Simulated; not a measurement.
# AlN (triplet): wave-function methods side by side at distance Al1–N2 = 1.406 Å, 6-31G

Aim: climb from Hartree-Fock through coupled cluster and multireference methods for AlN (triplet) at one geometry and basis, and see what each rung misses.

Method: 6-31G, core rule «outside noble gas», up to 6 orbitals frozen; program: unnamed code, Gaussian basis.

Plan: UHF; CCSD(T) on ROHF; CCSD(T) on UHF; BCCD(T) on ROHF; CISD; CCSDT(Q) on ROHF; CCSDT(Q) on UHF; CISDTQ; CCSDTQ on ROHF; CCSDTQ on UHF; CASSCF and MRCISD+Q, 4 electrons in 4 orbitals; CASSCF and NEVPT2, 4 electrons in 4 orbitals; CASSCF and MRCISD+Q, 8 electrons in 8 orbitals; CASSCF and NEVPT2, 8 electrons in 8 orbitals; Full CI.

19 further runs of the same task are left out: 2 for a known fault of the program, 11 that didn't finish, 6 set aside as unsound or not needed.

### Step 1. What is computed

The geometry derives from a PBE0/def2-TZVP stationary point (not a proven minimum). One bond is set to the value named and the two fragments are kept rigid.

2 atoms, charge 0, spin multiplicity 3.

Atoms are counted from 1 here; the program's logs count them from 0.

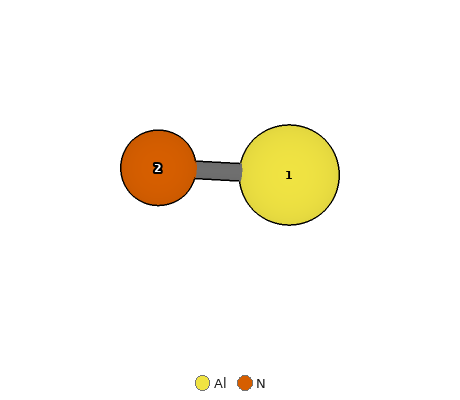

The geometry (aluminium yellow, nitrogen orange); atoms are numbered from 1 in the order of the file.

As a file:

```xyz
2

Al    0.0000    0.0000    0.0000
N     0.0000    0.0000    1.4060
```

In the tables R marks a restricted open-shell determinant and U an unrestricted one; 'pair' is the active space of 4 electrons in 4 orbitals; 'valence' is the active space of 8 electrons in 8 orbitals; energies count from the table's Hartree-Fock row.

### Step 2. UHF

The input, in.yaml:

```yaml
crystal:
  periodic: [false, false, false]
  atoms:
    - {symbol: Al, position_ang: [0.000000, 0.000000, 0.000000]}
    - {symbol: N, position_ang: [0.000000, 0.000000, 1.406000]}
basis:
  gaussian: {orbitals: 6-31G}
magnetization: {spin_polarized: true, initial_magnetization: 2}
hamiltonian: {xc: hf}
output: {orbitals: {seedname: orbitals}}
```

Launch:

```bash
$ dft run in.yaml --threads 1 --pin off --events-out ev --progress --plain --max-ram 2393MiB
```

What it wrote:

```text
Functional definition: HF
  name "HF"
  cite "Fock, Z. Phys. 61, 126 (1930) doi:10.1007/BF01340294"
  parent pbe
  exchange = exact_x
  correlation = 0
275 factors; integrals over basis functions are off by at most 1.0e-4 eV
mean field evaluation 1: about -8053.2400 eV, gradient 2.1e1 eV
mean field evaluation 2: about -8053.2917 eV, gradient 2.1e1 eV
mean field evaluation 4: about -8056.1903 eV, gradient 2.0e0 eV
mean field evaluation 8: about -8056.6809 eV, gradient 7.2e-1 eV
mean field evaluation 16: about -8056.6876 eV, gradient 3.8e-4 eV
mean field evaluation 32: about -8056.6918 eV, gradient 6.6e-6 eV
mean field evaluation 64: about -8056.3512 eV, gradient 8.4e-1 eV
mean field evaluation 96: about -8056.4879 eV, gradient 7.9e-1 eV
mean field evaluation 128: about -8056.6872 eV, gradient 8.5e-2 eV
mean field evaluation 160: about -8055.5480 eV, gradient 2.0e-1 eV
mean field evaluation 192: about -8056.6876 eV, gradient 6.0e-4 eV
mean field evaluation 224: about -8056.6876 eV, gradient 4.4e-3 eV
mean field evaluation 256: about -8056.0538 eV, gradient 4.2e0 eV
mean field -8056.69177492 eV, -296.0779617065 hartree, gradient 6.6e-6 eV, S^2 2.084215; 8 other end points of the search recorded, 0 dependent functions left out
reference -8056.69177492 eV, -296.0779617065 hartree; 11, 9 occupied and 11, 13 virtual orbitals, 275 factors
Total energy: -8056.69177492 eV, -296.0779617065 hartree
```

It took 0.42 s on 1 thread of Arm Neoverse V1, shared host.

From the report: ⟨S²⟩ of the determinant 2.084 (pure triplet: 2.00).

### Step 3. CCSD(T) on ROHF

The input, in.yaml:

```yaml
crystal:
  periodic: [false, false, false]
  atoms:
    - {symbol: Al, position_ang: [0.000000, 0.000000, 0.000000]}
    - {symbol: N, position_ang: [0.000000, 0.000000, 1.406000]}
basis:
  gaussian: {orbitals: 6-31G}
magnetization: {spin_polarized: false, initial_magnetization: 2}
correlation: {method: ccsd_t, electrons: outside_noble_gas}
output: {forces: true}
```

The command is unchanged.

What it wrote, cut to the lines that bear on the results:

```text
Functional definition: HF
  name "HF"
  cite "Fock, Z. Phys. 61, 126 (1930) doi:10.1007/BF01340294"
  parent pbe
[...]
275 factors; integrals over basis functions are off by at most 1.0e-4 eV
[...]
mean field -8056.56646723 eV, -296.0733567338 hartree, gradient 1.7e-6 eV, S^2 2.000000; 14 other end points of the search recorded, 0 dependent functions left out
[...]
determinant -8056.56646723 eV, -296.0733567338 hartree, with singles and doubles -8059.82494265 eV, -296.1931034968 hartree
determinant -8056.18284854 eV, -296.0592590069 hartree, with singles and doubles -8059.70635841 eV, -296.1887456063 hartree
determinant -8055.49592105 eV, -296.0340148875 hartree, with singles and doubles -8058.16789879 eV, -296.1322082583 hartree
determinant -8051.30128445 eV, -295.8798648356 hartree, with singles and doubles -8055.35210866 eV, -296.0287298796 hartree
[...]
determinant -8056.18284854 eV, -296.0592590069 hartree, with singles and doubles -8059.71596450 eV, -296.1890986236 hartree
[...]
6 core orbitals not correlated: weight in the atoms' cores, before any rotation towards them, 0.999 or more for the frozen orbitals, at most 0.001 for the correlated occupied ones
reference -8056.56646723 eV, -296.0733567338 hartree; 5, 3 occupied and 11, 13 virtual orbitals, 275 factors
second order -2.26804062 eV of doubles, -0.05673528 eV of singles
cycle   1  -3.26468567 eV  change   -1.5e-7 eV  update   2.4e-6
[...]
cycle   4  -3.26468675 eV  change    2.0e-8 eV  update   3.2e-7
perturbative correction -0.08112619 eV, -0.0029813324 hartree
[...]
Total energy: -8059.91228017 eV, -296.1963130915 hartree
Atom 0 at     0.000000     0.000000     0.000000 Å, force     0.000000    -0.000000   -25.946745 eV/Å
Atom 1 at     0.000000     0.000000     1.406000 Å, force    -0.000000     0.000000    25.946745 eV/Å
Dipole moment:    -0.000000     0.000000    -0.319415 e Å
```

Wall time 2 s (1 thread of Arm Neoverse V1, shared host).

From the report: correlation -3.3458 eV; T1 0.104; largest double amplitude 0.11.

### Step 4. CCSD(T) on UHF

in.yaml, as its differences from that of step 3:

```diff
@@ -7,3 +7,3 @@
   gaussian: {orbitals: 6-31G}
-magnetization: {spin_polarized: false, initial_magnetization: 2}
+magnetization: {spin_polarized: true, initial_magnetization: 2}
 correlation: {method: ccsd_t, electrons: outside_noble_gas}
```

Launched as before.

What it wrote, cut to the lines that bear on the results:

```text
Functional definition: HF
  name "HF"
  cite "Fock, Z. Phys. 61, 126 (1930) doi:10.1007/BF01340294"
  parent pbe
[...]
275 factors; integrals over basis functions are off by at most 1.0e-4 eV
[...]
mean field -8056.69177492 eV, -296.0779617065 hartree, gradient 2.0e-6 eV, S^2 2.084213; 14 other end points of the search recorded, 0 dependent functions left out
determinant -8056.69177492 eV, -296.0779617065 hartree, with singles and doubles -8059.80891067 eV, -296.1925143325 hartree
determinant -8056.68763994 eV, -296.0778097488 hartree, with singles and doubles -8059.82426600 eV, -296.1930786304 hartree
determinant -8056.22250342 eV, -296.0607162969 hartree, with singles and doubles -8059.70688923 eV, -296.1887651135 hartree
determinant -8055.54894979 eV, -296.0359636576 hartree, with singles and doubles -8058.16920508 eV, -296.1322562634 hartree
[...]
determinant -8056.22250342 eV, -296.0607162969 hartree, with singles and doubles -8059.71758722 eV, -296.1891582574 hartree
[...]
6 core orbitals not correlated: weight in the atoms' cores, before any rotation towards them, 0.999 or more for the frozen orbitals, at most 0.001 for the correlated occupied ones
reference -8056.68763994 eV, -296.0778097488 hartree; 5, 3 occupied and 11, 13 virtual orbitals, 275 factors
second order -2.26798704 eV of doubles, -0.00000000 eV of singles
cycle   1  -3.14261884 eV  change   -6.3e-8 eV  update   2.2e-6
[...]
cycle   3  -3.14262089 eV  change   -8.8e-7 eV  update   6.2e-7
perturbative correction -0.07917150 eV, -0.0029094990 hartree
[...]
Total energy: -8059.90943233 eV, -296.1962084353 hartree
Atom 0 at     0.000000     0.000000     0.000000 Å, force     0.000000    -0.000000   -25.941380 eV/Å
Atom 1 at     0.000000     0.000000     1.406000 Å, force    -0.000000    -0.000000    25.941380 eV/Å
Dipole moment:    -0.000000    -0.000000    -0.320860 e Å
```

Wall time 1.8 s (1 thread of Arm Neoverse V1, shared host).

From the report: ⟨S²⟩ of the determinant 2.025 (pure triplet: 2.00); correlation -3.2218 eV; T1 0.091; largest double amplitude 0.10.

### Step 5. BCCD(T) on ROHF

The input, in.yaml:

```yaml
crystal:
  periodic: [false, false, false]
  atoms:
    - {symbol: Al, position_ang: [0.000000, 0.000000, 0.000000]}
    - {symbol: N, position_ang: [0.000000, 0.000000, 1.406000]}
basis:
  gaussian: {orbitals: 6-31G}
magnetization: {spin_polarized: false, initial_magnetization: 2}
correlation: {method: bccd_t, electrons: outside_noble_gas}
```

Launched as before.

What it wrote, cut to the lines that bear on the results:

```text
Functional definition: HF
  name "HF"
  cite "Fock, Z. Phys. 61, 126 (1930) doi:10.1007/BF01340294"
  parent pbe
[...]
275 factors; integrals over basis functions are off by at most 1.0e-4 eV
[...]
mean field -8056.56646723 eV, -296.0733567338 hartree, gradient 1.7e-6 eV, S^2 2.000000; 14 other end points of the search recorded, 0 dependent functions left out
[...]
determinant -8056.56646723 eV, -296.0733567338 hartree, with singles and doubles -8059.82494265 eV, -296.1931034968 hartree
determinant -8056.18284854 eV, -296.0592590069 hartree, with singles and doubles -8059.70635841 eV, -296.1887456063 hartree
determinant -8055.49592105 eV, -296.0340148875 hartree, with singles and doubles -8058.16789879 eV, -296.1322082583 hartree
determinant -8051.30128445 eV, -295.8798648356 hartree, with singles and doubles -8055.35210866 eV, -296.0287298796 hartree
determinant -8050.86048815 eV, -295.8636658702 hartree, with singles and doubles -8055.25464055 eV, -296.0251479924 hartree
determinant -8056.56646723 eV, -296.0733567338 hartree, with singles and doubles -8059.83115275 eV, -296.1933317137 hartree
determinant -8056.18284854 eV, -296.0592590069 hartree, with singles and doubles -8059.71596450 eV, -296.1890986236 hartree
[...]
6 core orbitals not correlated: weight in the atoms' cores, before any rotation towards them, 0.999 or more for the frozen orbitals, at most 0.001 for the correlated occupied ones
reference -8056.56646723 eV, -296.0733567338 hartree; 5, 3 occupied and 11, 13 virtual orbitals, 275 factors
second order -2.26804062 eV of doubles, -0.05673528 eV of singles
cycle   1  -3.24433138 eV  change    2.0e-2 eV  update   8.3e-2
[...]
cycle  13  -3.20434929 eV  change    2.6e-6 eV  update   7.6e-6
perturbative correction -0.13917447 eV, -0.0051145674 hartree
Total energy: -8059.90999099 eV, -296.1962289657 hartree
```

Run time: 1.9 s. Hardware: 1 thread of Arm Neoverse V1, shared host.

From the report: correlation -3.3435 eV; largest double amplitude 0.09.

### Step 6. CISD

in.yaml, as its differences from that of step 5:

```diff
@@ -8,2 +8,2 @@
 magnetization: {spin_polarized: false, initial_magnetization: 2}
-correlation: {method: bccd_t, electrons: outside_noble_gas}
+correlation: {active_space: {ras: {orbitals: [3, 2, 11], electrons: 8, max_holes: 2, max_particles: 2}, fixed_orbitals: true}}
```

Launched as before.

What it wrote, cut to the lines that bear on the results:

```text
Functional definition: HF
  name "HF"
  cite "Fock, Z. Phys. 61, 126 (1930) doi:10.1007/BF01340294"
  parent pbe
[...]
275 factors; integrals over basis functions are off by at most 1.0e-4 eV
[...]
mean field -8056.56646723 eV, -296.0733567338 hartree, gradient 1.7e-6 eV, S^2 2.000000; 13 other end points of the search recorded, 0 dependent functions left out
reference -8056.56646723 eV, -296.0733567338 hartree; 11, 9 occupied and 11, 13 virtual orbitals, 275 factors
state -8059.57315128 eV, -296.1838503345 hartree
Total energy: -8059.57315128 eV, -296.1838503345 hartree
```

Run time: 0.84 s. Hardware: 1 thread of Arm Neoverse V1, shared host.

From the report: 2,762 determinants.

### Step 7. CCSDT(Q) on ROHF

in.yaml, as its differences from that of step 6:

```diff
@@ -8,2 +8,2 @@
 magnetization: {spin_polarized: false, initial_magnetization: 2}
-correlation: {active_space: {ras: {orbitals: [3, 2, 11], electrons: 8, max_holes: 2, max_particles: 2}, fixed_orbitals: true}}
+correlation: {method: ccsdt_q, electrons: outside_noble_gas}
```

Same command.

What it wrote, cut to the lines that bear on the results:

```text
Functional definition: HF
  name "HF"
  cite "Fock, Z. Phys. 61, 126 (1930) doi:10.1007/BF01340294"
  parent pbe
[...]
456 factors; integrals over basis functions are off by at most 1.6e-7 eV
[...]
mean field -8056.56649647 eV, -296.0733578085 hartree, gradient 1.9e-6 eV, S^2 2.000000; 14 other end points of the search recorded, 0 dependent functions left out
[...]
determinant -8056.56649647 eV, -296.0733578085 hartree, with singles and doubles -8059.82497789 eV, -296.1931047920 hartree
determinant -8056.18287654 eV, -296.0592600361 hartree, with singles and doubles -8059.70639643 eV, -296.1887470035 hartree
determinant -8055.49595120 eV, -296.0340159952 hartree, with singles and doubles -8058.16794025 eV, -296.1322097819 hartree
determinant -8051.30132447 eV, -295.8798663061 hartree, with singles and doubles -8055.35216534 eV, -296.0287319624 hartree
determinant -8050.86052789 eV, -295.8636673307 hartree, with singles and doubles -8055.25469316 eV, -296.0251499259 hartree
determinant -8056.56649647 eV, -296.0733578085 hartree, with singles and doubles -8059.83118874 eV, -296.1933330365 hartree
determinant -8056.18287654 eV, -296.0592600361 hartree, with singles and doubles -8059.71600448 eV, -296.1891000928 hartree
[...]
6 core orbitals not correlated: weight in the atoms' cores, before any rotation towards them, 0.999 or more for the frozen orbitals, at most 0.001 for the correlated occupied ones
reference -8056.56649647 eV, -296.0733578085 hartree; 5, 3 occupied and 11, 13 virtual orbitals, 456 factors
second order -2.26805902 eV of doubles, -0.05673531 eV of singles
cycle   1  -2.68472584 eV  change   -3.6e-1 eV  update   9.9e-2
[...]
cycle  22  -3.37442770 eV  change   -2.7e-7 eV  update   2.6e-7
perturbative correction -0.01935596 eV, -0.0007113182 hartree
Total energy: -8059.96028012 eV, -296.1980770573 hartree
```

Wall time 5.5 s (1 thread of Arm Neoverse V1, shared host).

From the report: correlation -3.3938 eV; T1 0.108; largest double amplitude 0.12.

### Step 8. CCSDT(Q) on UHF

in.yaml, as its differences from that of step 7:

```diff
@@ -7,3 +7,3 @@
   gaussian: {orbitals: 6-31G}
-magnetization: {spin_polarized: false, initial_magnetization: 2}
+magnetization: {spin_polarized: true, initial_magnetization: 2}
 correlation: {method: ccsdt_q, electrons: outside_noble_gas}
```

Same command.

What it wrote, cut to the lines that bear on the results:

```text
Functional definition: HF
  name "HF"
  cite "Fock, Z. Phys. 61, 126 (1930) doi:10.1007/BF01340294"
  parent pbe
[...]
456 factors; integrals over basis functions are off by at most 1.6e-7 eV
[...]
mean field -8056.69180525 eV, -296.0779628210 hartree, gradient 2.7e-6 eV, S^2 2.084219; 14 other end points of the search recorded, 0 dependent functions left out
determinant -8056.69180525 eV, -296.0779628210 hartree, with singles and doubles -8059.80894471 eV, -296.1925155835 hartree
determinant -8056.68766945 eV, -296.0778108334 hartree, with singles and doubles -8059.82429836 eV, -296.1930798196 hartree
determinant -8056.22253159 eV, -296.0607173322 hartree, with singles and doubles -8059.70692844 eV, -296.1887665545 hartree
determinant -8055.54898059 eV, -296.0359647894 hartree, with singles and doubles -8058.16924657 eV, -296.1322577882 hartree
determinant -8056.69180525 eV, -296.0779628210 hartree, with singles and doubles -8059.82714837 eV, -296.1931845555 hartree
determinant -8056.68766945 eV, -296.0778108334 hartree, with singles and doubles -8059.83029436 eV, -296.1933001686 hartree
determinant -8056.22253159 eV, -296.0607173322 hartree, with singles and doubles -8059.71762677 eV, -296.1891597109 hartree
6 core orbitals not correlated: weight in the atoms' cores, before any rotation towards them, 0.999 or more for the frozen orbitals, at most 0.001 for the correlated occupied ones
reference -8056.68766945 eV, -296.0778108334 hartree; 5, 3 occupied and 11, 13 virtual orbitals, 456 factors
second order -2.26800390 eV of doubles, -0.00000000 eV of singles
cycle   1  -2.60745908 eV  change   -3.4e-1 eV  update   9.2e-2
[...]
cycle  20  -3.25371003 eV  change   -1.2e-7 eV  update   3.9e-7
perturbative correction -0.01839623 eV, -0.0006760490 hartree
Total energy: -8059.95977572 eV, -296.1980585206 hartree
```

Run time: 4.5 s. Hardware: 1 thread of Arm Neoverse V1, shared host.

From the report: ⟨S²⟩ of the determinant 2.025 (pure triplet: 2.00); correlation -3.2721 eV; T1 0.096; largest double amplitude 0.12.

### Step 9. CISDTQ

The input, in.yaml:

```yaml
crystal:
  periodic: [false, false, false]
  atoms:
    - {symbol: Al, position_ang: [0.000000, 0.000000, 0.000000]}
    - {symbol: N, position_ang: [0.000000, 0.000000, 1.406000]}
basis:
  gaussian: {orbitals: 6-31G}
magnetization: {spin_polarized: false, initial_magnetization: 2}
correlation: {active_space: {ras: {orbitals: [3, 2, 11], electrons: 8, max_holes: 4, max_particles: 4}, fixed_orbitals: true}}
```

The command is unchanged.

What it wrote, cut to the lines that bear on the results:

```text
Functional definition: HF
  name "HF"
  cite "Fock, Z. Phys. 61, 126 (1930) doi:10.1007/BF01340294"
  parent pbe
[...]
275 factors; integrals over basis functions are off by at most 1.0e-4 eV
[...]
mean field -8056.56646723 eV, -296.0733567338 hartree, gradient 1.7e-6 eV, S^2 2.000000; 13 other end points of the search recorded, 0 dependent functions left out
reference -8056.56646723 eV, -296.0733567338 hartree; 11, 9 occupied and 11, 13 virtual orbitals, 275 factors
state -8059.94898398 eV, -296.1976619316 hartree
Total energy: -8059.94898398 eV, -296.1976619316 hartree
```

Wall time 2.3 s (1 thread of Arm Neoverse V1, shared host).

From the report: 142,600 determinants.

### Step 10. CCSDTQ on ROHF

in.yaml, as its differences from that of step 9:

```diff
@@ -8,2 +8,2 @@
 magnetization: {spin_polarized: false, initial_magnetization: 2}
-correlation: {active_space: {ras: {orbitals: [3, 2, 11], electrons: 8, max_holes: 4, max_particles: 4}, fixed_orbitals: true}}
+correlation: {method: ccsdtq, electrons: outside_noble_gas}
```

The command is unchanged.

What it wrote, cut to the lines that bear on the results:

```text
Functional definition: HF
  name "HF"
  cite "Fock, Z. Phys. 61, 126 (1930) doi:10.1007/BF01340294"
  parent pbe
[...]
456 factors; integrals over basis functions are off by at most 1.6e-7 eV
[...]
mean field -8056.56649647 eV, -296.0733578085 hartree, gradient 1.9e-6 eV, S^2 2.000000; 14 other end points of the search recorded, 0 dependent functions left out
[...]
determinant -8056.56649647 eV, -296.0733578085 hartree, with singles and doubles -8059.82497789 eV, -296.1931047920 hartree
determinant -8056.18287654 eV, -296.0592600361 hartree, with singles and doubles -8059.70639643 eV, -296.1887470035 hartree
determinant -8055.49595120 eV, -296.0340159952 hartree, with singles and doubles -8058.16794025 eV, -296.1322097819 hartree
determinant -8051.30132447 eV, -295.8798663061 hartree, with singles and doubles -8055.35216534 eV, -296.0287319624 hartree
determinant -8050.86052789 eV, -295.8636673307 hartree, with singles and doubles -8055.25469316 eV, -296.0251499259 hartree
determinant -8056.56649647 eV, -296.0733578085 hartree, with singles and doubles -8059.83118874 eV, -296.1933330365 hartree
determinant -8056.18287654 eV, -296.0592600361 hartree, with singles and doubles -8059.71600448 eV, -296.1891000928 hartree
[...]
6 core orbitals not correlated: weight in the atoms' cores, before any rotation towards them, 0.999 or more for the frozen orbitals, at most 0.001 for the correlated occupied ones
reference -8056.56649647 eV, -296.0733578085 hartree; 5, 3 occupied and 11, 13 virtual orbitals, 456 factors
second order -2.26805902 eV of doubles, -0.05673531 eV of singles
cycle   1  -2.68472584 eV  change   -3.6e-1 eV  update   9.9e-2
[...]
cycle  25  -3.39113991 eV  change   -4.6e-7 eV  update   3.8e-7
Total energy: -8059.95763638 eV, -296.1979799014 hartree
```

Wall time 26 s (1 thread of Arm Neoverse V1, shared host).

From the report: correlation -3.3911 eV; T1 0.110; largest double amplitude 0.12.

### Step 11. CCSDTQ on UHF

in.yaml, as its differences from that of step 10:

```diff
@@ -7,3 +7,3 @@
   gaussian: {orbitals: 6-31G}
-magnetization: {spin_polarized: false, initial_magnetization: 2}
+magnetization: {spin_polarized: true, initial_magnetization: 2}
 correlation: {method: ccsdtq, electrons: outside_noble_gas}
```

Launched as before.

What it wrote, cut to the lines that bear on the results:

```text
Functional definition: HF
  name "HF"
  cite "Fock, Z. Phys. 61, 126 (1930) doi:10.1007/BF01340294"
  parent pbe
[...]
456 factors; integrals over basis functions are off by at most 1.6e-7 eV
[...]
mean field -8056.69180525 eV, -296.0779628210 hartree, gradient 2.7e-6 eV, S^2 2.084219; 14 other end points of the search recorded, 0 dependent functions left out
determinant -8056.69180525 eV, -296.0779628210 hartree, with singles and doubles -8059.80894471 eV, -296.1925155835 hartree
determinant -8056.68766945 eV, -296.0778108334 hartree, with singles and doubles -8059.82429836 eV, -296.1930798196 hartree
determinant -8056.22253159 eV, -296.0607173322 hartree, with singles and doubles -8059.70692844 eV, -296.1887665545 hartree
determinant -8055.54898059 eV, -296.0359647894 hartree, with singles and doubles -8058.16924657 eV, -296.1322577882 hartree
determinant -8056.69180525 eV, -296.0779628210 hartree, with singles and doubles -8059.82714837 eV, -296.1931845555 hartree
determinant -8056.68766945 eV, -296.0778108334 hartree, with singles and doubles -8059.83029436 eV, -296.1933001686 hartree
determinant -8056.22253159 eV, -296.0607173322 hartree, with singles and doubles -8059.71762677 eV, -296.1891597109 hartree
6 core orbitals not correlated: weight in the atoms' cores, before any rotation towards them, 0.999 or more for the frozen orbitals, at most 0.001 for the correlated occupied ones
reference -8056.68766945 eV, -296.0778108334 hartree; 5, 3 occupied and 11, 13 virtual orbitals, 456 factors
second order -2.26800390 eV of doubles, -0.00000000 eV of singles
cycle   1  -2.60745908 eV  change   -3.4e-1 eV  update   9.3e-2
[...]
cycle  25  -3.27047860 eV  change   -7.0e-7 eV  update   3.5e-7
Total energy: -8059.95814806 eV, -296.1979987053 hartree
```

It took 25 s on 1 thread of Arm Neoverse V1, shared host.

From the report: ⟨S²⟩ of the determinant 2.025 (pure triplet: 2.00); correlation -3.2705 eV; T1 0.097; largest double amplitude 0.12.

(Continued in part 2 of 2.)
